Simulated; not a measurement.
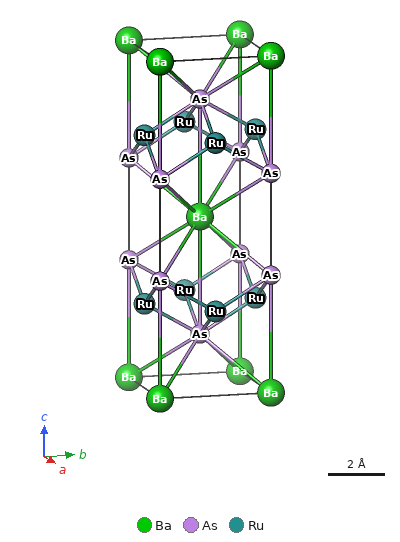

*The input geometry (ball-and-stick view of the cell 2 times as large as that of the calculation, set on its symmetry axes, seen slightly off an axis).*

BaRu2As2: geometry relaxation (part 1 of 2)

BaRu2As2 (I4/mmm, 5 atoms in the cell), computed with DFT PBE, scalar-relativistic, plane waves, PAW, no spin polarisation.

The structure derives from a Materials Project entry.

What the program printed:
```
basis.fft_grid_basis auto: the FFT boxes are laid along the combinations [[1, 0, 1], [0, 1, 1], [0, 0, 1]] of the cell's own vectors, 4.171, 4.171 and 6.877 Å long. The dense box has 30×30×48 points. Along the cell's own vectors, as sized, it would have 48×48×48, 2.56 times as many. Of the 16 symmetry operations that the crystal satisfies within crystal.symmetry.tolerance (time reversal apart; of a slab, those that keep its plane) the dense box along the cell's own vectors carries 16, and the one as laid loses 12 of those. basis.fft_grid_basis: typed keeps the cell's own vectors: state it where this run's energies or levels are differenced outside the engine with another run's, or held beside a run that keeps those vectors.
Engine: dft, aarch64-unknown-linux-gnu
Pseudopotentials: kind: paw
Pseudopotential: Ba, paw, valence charge 10, recommended cutoff 420 eV (normal), Ba.paw
Pseudopotential: As, paw, valence charge 15, recommended cutoff 420 eV (normal), As.paw
Pseudopotential: Ru, paw, valence charge 16, recommended cutoff 420 eV (normal), Ru.paw
Functional definition: PBE
  parameter kappa = 0.804
  parameter beta = 0.06672455060314922
  exchange = pbe_x(kappa = kappa, mu = beta*pi^2/3)
  correlation = pbe_c(beta = beta)
Crystal: 5 atoms, lattice volume = 108.091 Å³
Basis set: ecut = 420 eV, 2097 PW (Γ), FFT grids on a1+a3, a2+a3, a3, exchange–correlation on 60×60×96 points (8 copies of the dense FFT grid, shifted against one another)
Bands: 44, of which v1, the nominal top of the filled ones, is band 36 counted from 1 (35 counted from 0)
Symmetry: 16 space group operations
Space group: I4/mmm (ITA 139), of the structure as read, at distance tolerance 4.8e-5 Å
k-points: 244 of 2744
Non-local potential: Ba, projectors of the file, l = 0: 3, l = 1: 2, l = 2: 2, l = 3: 2
Non-local potential: As, projectors of the file, l = 0: 2, l = 1: 2, l = 2: 3, l = 3: 1
Non-local potential: Ru, projectors of the file, l = 0: 3, l = 1: 2, l = 2: 2, l = 3: 1
PAW form: soft (Blöchl's): semilocal exchange-correlation on the pseudo side does not see the compensation charge
PAW one-centre angular grid: Ba, 194 points (default); XC on 64 Gauss nodes
PAW one-centre angular grid: As, 590 points (default); XC on 64 Gauss nodes
PAW one-centre angular grid: Ru, 590 points (default); XC on 64 Gauss nodes
Initial density: superposition of atomic densities (neutral atoms: chi_scale 0, normalization atom), corrected by the library's trained network
Initial wavefunctions: pseudopotential atomic-orbital guess
Functional: x = pbe(κ = 0.804, μ = 0.2195149727645171), c = pbe(β = 0.06672455060314922)
SCF iter   1: F=—  HF=-27422.626315 eV  |F-HF|=—  |Δ(HF+E_count)|=         —  Δρ=3.66e-3  dr2=5.36e-2  ethr=1.77e-3  ⟨swp⟩=8.0  Hψ=45004  notcnv=0  defer=30
preconditioner: auto → Kerker (q_TF=auto, 2.550 Å⁻¹)  [metal: Δε(μ)=0.002 eV  Ē_g=8.381 eV  σ=0.050 eV  W_gap=0.02  n_scr=32 (ndim 8)  ℏωp=20.8 eV  f_vac=0.000  D(μ)=1.83/eV (n_scr^D=10)]
SCF iter   2: F=—  HF=-27422.624564 eV  |F-HF|=—  |Δ(HF+E_count)|=   1.75e-3  Δρ=2.07e-3  dr2=1.47e-2  ethr=7.44e-5  ⟨swp⟩=1.5  Hψ=13492  notcnv=0  defer=197
SCF iter   3: F=—  HF=-27422.622640 eV  |F-HF|=—  |Δ(HF+E_count)|=   1.92e-3  Δρ=9.85e-4  dr2=5.21e-3  ethr=2.05e-5  ⟨swp⟩=2.3  Hψ=16808  notcnv=0  defer=197
SCF iter   4: F=—  HF=-27422.621951 eV  |F-HF|=—  |Δ(HF+E_count)|=   6.89e-4  Δρ=5.70e-4  dr2=1.16e-3  ethr=7.24e-6  ⟨swp⟩=1.8  Hψ=11399  notcnv=0  defer=197
SCF iter   5: F=—  HF=-27422.621800 eV  |F-HF|=—  |Δ(HF+E_count)|=   1.50e-4  Δρ=1.71e-4  dr2=6.03e-5  ethr=1.61e-6  ⟨swp⟩=2.1  Hψ=13909  notcnv=0  defer=197
SCF iter   6: F=—  HF=-27422.621793 eV  |F-HF|=—  |Δ(HF+E_count)|=   7.72e-6  Δρ=8.40e-5  dr2=7.07e-6  ethr=8.37e-8  ⟨swp⟩=2.0  Hψ=18272  notcnv=0  defer=201
SCF iter   7: F=—  HF=-27422.621792 eV  |F-HF|=—  |Δ(HF+E_count)|=   2.71e-7  Δρ=1.70e-5  dr2=4.33e-7  ethr=9.82e-9  ⟨swp⟩=2.0  Hψ=17318  notcnv=0  defer=207
SCF iter   8: F=-27422.621792 eV  HF=-27422.621792 eV  |F-HF|=4.03e-9  |Δ(HF+E_count)|=   1.11e-8  Δρ=4.31e-6  dr2=2.51e-8  ethr=1.39e-10  ⟨swp⟩=10.7  Hψ=51885  notcnv=0
SCF 1 converged in 8 iterations: F = -27422.621792 eV  dr2 = 2.51e-8
  greatest PAW one-centre occupation: 0.999 electrons in one spin orbital (limit 2), on the As atom at site 2 (counted from 0), in its partial waves of l = 2
relax step   1: F+E_penalty+E_count = -27422.62179247 eV  Δ(F+E_penalty+E_count) = +0.000e0 eV  max|allowed force component| = 3.872e-1 eV/Å  Δτ_max = 0.0000 Å  P = +1.530 GPa  Ω = 108.091 Å³  (8 SCF iters, dr2 threshold 1.00e-7 eV, accepted)
Crystal: 5 atoms, lattice volume = 108.405 Å³
Initial density: handed on by an earlier stage of this run
Initial wavefunctions: those handed on with the density
iter 1 solved again at ethr=2.49e-6 eV; its pass at ethr=3.10e-3 eV (dr2=1.79e-3 eV) is discarded
SCF iter   1: F=—  HF=-27422.635429 eV  |F-HF|=—  |Δ(HF+E_count)|=         —  Δρ=1.52e-3  dr2=1.88e-3  ethr=2.49e-6  ⟨swp⟩=2.5  Hψ=60808  notcnv=0
preconditioner: auto → Kerker (q_TF=auto, 2.548 Å⁻¹)  [metal: Δε(μ)=0.010 eV  Ē_g=8.298 eV  σ=0.050 eV  W_gap=0.11  n_scr=32 (ndim 8)  ℏωp=20.8 eV  f_vac=0.004  D(μ)=1.86/eV (n_scr^D=10)]
SCF iter   2: F=—  HF=-27422.635227 eV  |F-HF|=—  |Δ(HF+E_count)|=   2.02e-4  Δρ=8.89e-4  dr2=8.27e-4  ethr=2.49e-6  ⟨swp⟩=1.0  Hψ=10740  notcnv=0
SCF iter   3: F=—  HF=-27422.635077 eV  |F-HF|=—  |Δ(HF+E_count)|=   1.50e-4  Δρ=1.47e-4  dr2=4.60e-5  ethr=1.15e-6  ⟨swp⟩=2.0  Hψ=14092  notcnv=0
SCF iter   4: F=—  HF=-27422.635088 eV  |F-HF|=—  |Δ(HF+E_count)|=   1.13e-5  Δρ=8.82e-5  dr2=1.29e-5  ethr=6.38e-8  ⟨swp⟩=2.0  Hψ=17058  notcnv=0
SCF iter   5: F=—  HF=-27422.635088 eV  |F-HF|=—  |Δ(HF+E_count)|=   9.01e-7  Δρ=2.75e-5  dr2=1.73e-6  ethr=1.79e-8  ⟨swp⟩=2.2  Hψ=17438  notcnv=0
SCF iter   6: F=-27422.635087 eV  HF=-27422.635087 eV  |F-HF|=2.27e-7  |Δ(HF+E_count)|=   1.07e-7  Δρ=1.21e-5  dr2=3.90e-7  ethr=6.94e-10  ⟨swp⟩=7.0  Hψ=50230  notcnv=0
SCF 2 converged in 6 iterations: F = -27422.635087 eV  dr2 = 3.90e-7
relax step   2: F+E_penalty+E_count = -27422.63508719 eV  Δ(F+E_penalty+E_count) = -1.329e-2 eV  max|allowed force component| = 7.277e-2 eV/Å  Δτ_max = 0.0294 Å  P = -0.137 GPa  Ω = 108.405 Å³  energy of the carried Pulay correction = -5.690e-5 eV  (6 SCF iters, dr2 threshold 5.00e-7 eV, accepted)
Crystal: 5 atoms, lattice volume = 108.543 Å³
Basis set: ecut = 420 eV, 2105 PW (Γ), FFT grids on a1+a3, a2+a3, a3, exchange–correlation on 60×60×96 points (8 copies of the dense FFT grid, shifted against one another)
iter 1 solved again at ethr=3.78e-7 eV; its pass at ethr=3.10e-3 eV (dr2=2.72e-4 eV) is discarded
SCF iter   1: F=—  HF=-27422.635466 eV  |F-HF|=—  |Δ(HF+E_count)|=         —  Δρ=4.75e-4  dr2=2.79e-4  ethr=3.78e-7  ⟨swp⟩=2.0  Hψ=49526  notcnv=0
preconditioner: auto → Kerker (q_TF=auto, 2.548 Å⁻¹)  [metal: Δε(μ)=0.007 eV  Ē_g=8.302 eV  σ=0.050 eV  W_gap=0.08  n_scr=32 (ndim 8)  ℏωp=20.8 eV  f_vac=0.004  D(μ)=1.87/eV (n_scr^D=10)]
SCF iter   2: F=—  HF=-27422.635449 eV  |F-HF|=—  |Δ(HF+E_count)|=   1.66e-5  Δρ=2.34e-4  dr2=7.63e-5  ethr=3.78e-7  ⟨swp⟩=1.0  Hψ=10741  notcnv=0
SCF iter   3: F=—  HF=-27422.635439 eV  |F-HF|=—  |Δ(HF+E_count)|=   1.04e-5  Δρ=3.81e-5  dr2=3.42e-6  ethr=1.06e-7  ⟨swp⟩=2.0  Hψ=13281  notcnv=0
SCF iter   4: F=—  HF=-27422.635439 eV  |F-HF|=—  |Δ(HF+E_count)|=   5.31e-7  Δρ=1.12e-5  dr2=5.85e-7  ethr=4.74e-9  ⟨swp⟩=2.0  Hψ=18183  notcnv=0
iter 5 did not close the SCF: its close was put off for the readings that it lacked (scf_convergence_deferred on its scf_iter line)
SCF iter   5: F=-27422.635438 eV  HF=-27422.635438 eV  |F-HF|=1.52e-7  |Δ(HF+E_count)|=   2.05e-7  Δρ=7.79e-6  dr2=1.92e-7  ethr=8.12e-10  ⟨swp⟩=2.0  Hψ=15486  notcnv=0
SCF iter   6: F=-27422.635438 eV  HF=-27422.635438 eV  |F-HF|=4.20e-9  |Δ(HF+E_count)|=   4.13e-8  Δρ=2.07e-6  dr2=8.76e-9  ethr=2.66e-10  ⟨swp⟩=3.1  Hψ=41100  notcnv=0
SCF 3 converged in 6 iterations: F = -27422.635438 eV  dr2 = 8.76e-9
relax step   3: F+E_penalty+E_count = -27422.63543828 eV  Δ(F+E_penalty+E_count) = -3.511e-4 eV  max|allowed force component| = 1.133e-3 eV/Å  Δτ_max = 0.0063 Å  P = -0.069 GPa  Ω = 108.543 Å³  energy of the carried Pulay correction = -8.183e-5 eV  (6 SCF iters, dr2 threshold 3.31e-7 eV, accepted)
Crystal: 5 atoms, lattice volume = 108.449 Å³
iter 1 solved again at ethr=4.40e-8 eV; its pass at ethr=3.10e-3 eV (dr2=3.17e-5 eV) is discarded
SCF iter   1: F=—  HF=-27422.635468 eV  |F-HF|=—  |Δ(HF+E_count)|=         —  Δρ=1.20e-4  dr2=3.45e-5  ethr=4.40e-8  ⟨swp⟩=2.0  Hψ=48607  notcnv=0
preconditioner: auto → Kerker (q_TF=auto, 2.548 Å⁻¹)  [metal: Δε(μ)=0.009 eV  Ē_g=8.304 eV  σ=0.050 eV  W_gap=0.10  n_scr=32 (ndim 8)  ℏωp=20.8 eV  f_vac=0.004  D(μ)=1.86/eV (n_scr^D=10)]
SCF iter   2: F=—  HF=-27422.635481 eV  |F-HF|=—  |Δ(HF+E_count)|=   1.32e-5  Δρ=5.66e-5  dr2=9.63e-6  ethr=4.40e-8  ⟨swp⟩=1.0  Hψ=10747  notcnv=0
SCF iter   3: F=—  HF=-27422.635477 eV  |F-HF|=—  |Δ(HF+E_count)|=   4.33e-6  Δρ=1.19e-5  dr2=6.47e-7  ethr=1.34e-8  ⟨swp⟩=2.0  Hψ=17839  notcnv=0
SCF iter   4: F=—  HF=-27422.635476 eV  |F-HF|=—  |Δ(HF+E_count)|=   1.47e-7  Δρ=3.89e-6  dr2=5.20e-8  ethr=8.98e-10  ⟨swp⟩=2.2  Hψ=16637  notcnv=0
iter 5 did not close the SCF: its close was put off for the readings that it lacked (scf_convergence_deferred on its scf_iter line)
SCF iter   5: F=-27422.635476 eV  HF=-27422.635476 eV  |F-HF|=1.26e-8  |Δ(HF+E_count)|=   1.03e-8  Δρ=1.86e-6  dr2=6.96e-9  ethr=7.22e-11  ⟨swp⟩=2.0  Hψ=18281  notcnv=0
SCF iter   6: F=-27422.635476 eV  HF=-27422.635476 eV  |F-HF|=0.00e0  |Δ(HF+E_count)|=   5.69e-9  Δρ=7.09e-7  dr2=6.47e-10  ethr=9.67e-12  ⟨swp⟩=3.4  Hψ=43608  notcnv=0
SCF 4 converged in 6 iterations: F = -27422.635476 eV  dr2 = 6.47e-10
relax step   4: F+E_penalty+E_count = -27422.63547639 eV  Δ(F+E_penalty+E_count) = -3.811e-5 eV  max|allowed force component| = 1.903e-4 eV/Å  Δτ_max = 0.0006 Å  P = -0.000 GPa  Ω = 108.449 Å³  energy of the carried Pulay correction = -6.488e-5 eV  (6 SCF iters, dr2 threshold 1.37e-8 eV, accepted)
Initial wavefunctions: pseudopotential atomic-orbital guess (no wavefunctions were taken with the density)
iter 1 solved again at ethr=4.50e-6 eV; its pass at ethr=3.10e-3 eV (dr2=3.24e-3 eV) is discarded
SCF iter   1: F=—  HF=-27422.635555 eV  |F-HF|=—  |Δ(HF+E_count)|=         —  Δρ=1.78e-5  dr2=5.14e-8  ethr=4.50e-6  ⟨swp⟩=2.3  Hψ=66294  notcnv=0
eigensolver tolerance schedule: the retry pair's looser diagonalisation over-reported the residual by 63125.57 of it (diagonalisation noise at an unbounded share of the residual, at the tolerance the schedule requests for it); recorded, not acted on — ethr = c·dr2/N_el stays at c = 1.0e-1
SCF iter   2: F=—  HF=-27422.635572 eV  |F-HF|=—  |Δ(HF+E_count)|=   1.69e-5  Δρ=8.16e-6  dr2=1.09e-8  ethr=7.13e-11  ⟨swp⟩=4.3  Hψ=29464  notcnv=0
SCF iter   3: F=—  HF=-27422.635572 eV  |F-HF|=—  |Δ(HF+E_count)|=   8.24e-8  Δρ=2.00e-6  dr2=1.32e-9  ethr=1.51e-11  ⟨swp⟩=2.0  Hψ=19488  notcnv=0
SCF iter   4: F=—  HF=-27422.635572 eV  |F-HF|=—  |Δ(HF+E_count)|=   5.32e-9  Δρ=6.72e-7  dr2=2.27e-10  ethr=1.84e-12  ⟨swp⟩=2.0  Hψ=14332  notcnv=0
iter 5 did not close the SCF: its close was put off for the readings that it lacked (scf_convergence_deferred on its scf_iter line)
SCF iter   5: F=-27422.635572 eV  HF=-27422.635572 eV  |F-HF|=7.28e-12  |Δ(HF+E_count)|=  3.93e-10  Δρ=8.53e-8  dr2=7.08e-12  ethr=1.00e-12  ⟨swp⟩=1.6  Hψ=10951  notcnv=0
SCF iter   6: F=-27422.635572 eV  HF=-27422.635572 eV  |F-HF|=7.28e-12  |Δ(HF+E_count)|=    0.00e0  Δρ=3.30e-8  dr2=1.49e-12  ethr=1.00e-12  ⟨swp⟩=3.9  Hψ=42213  notcnv=0
SCF 5 converged in 6 iterations: F = -27422.635572 eV  dr2 = 1.49e-12
relax step   5: F+E_penalty+E_count = -27422.63557243 eV  Δ(F+E_penalty+E_count) = -9.603e-5 eV  max|allowed force component| = 1.222e-4 eV/Å  Δτ_max = 0.0000 Å  P = -0.001 GPa  Ω = 108.449 Å³  stress off target by 1.61e-2 GPa  SCF on the basis re-selected at this cell (its energy is not comparable with the rows above)  (6 SCF iters)
```

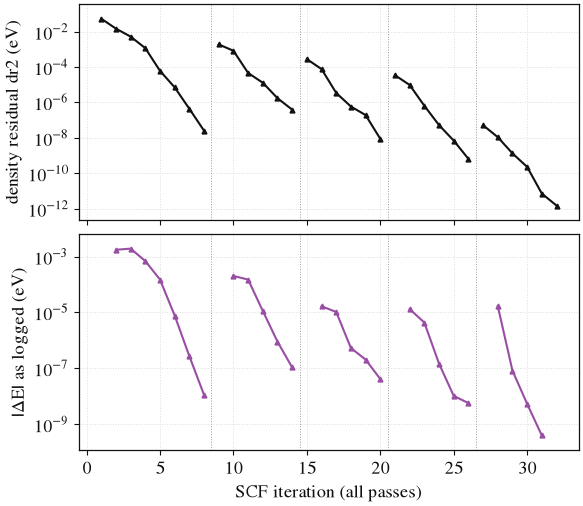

*Convergence of the self-consistent field: density residual dr2 and size of the energy change against the SCF iteration. The dotted lines part the SCF passes of the relaxation: geometry steps, rejected trials and re-solves on a re-selected basis.*

The 5 passes take 6 to 8 iterations each, 32 in all.

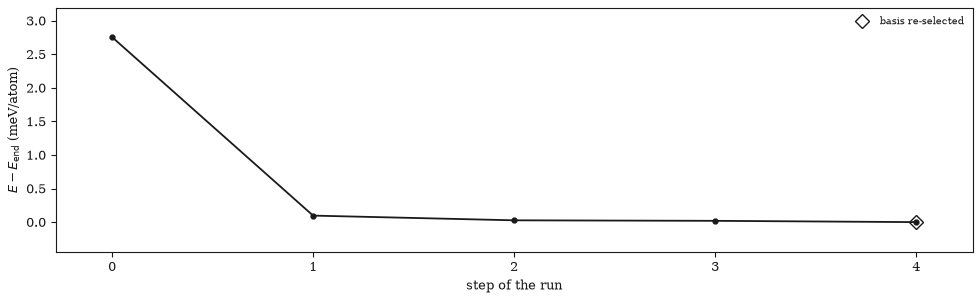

*Progress of the relaxation, step by step (the first geometry is step 0 here and step 1 in the log).*

Cost: the PBE cell relaxation behind this (5 atoms in its input) took 3.8 min of wall time on 2 threads of Arm Neoverse V1, with a peak memory of 1 GiB. Command: `dft run input.yaml --threads 2 --pin off --max-ram 5120MiB --backend cpu --events-out ev --progress --plain --runs-dir out`. The host was shared, and the program was a development build.
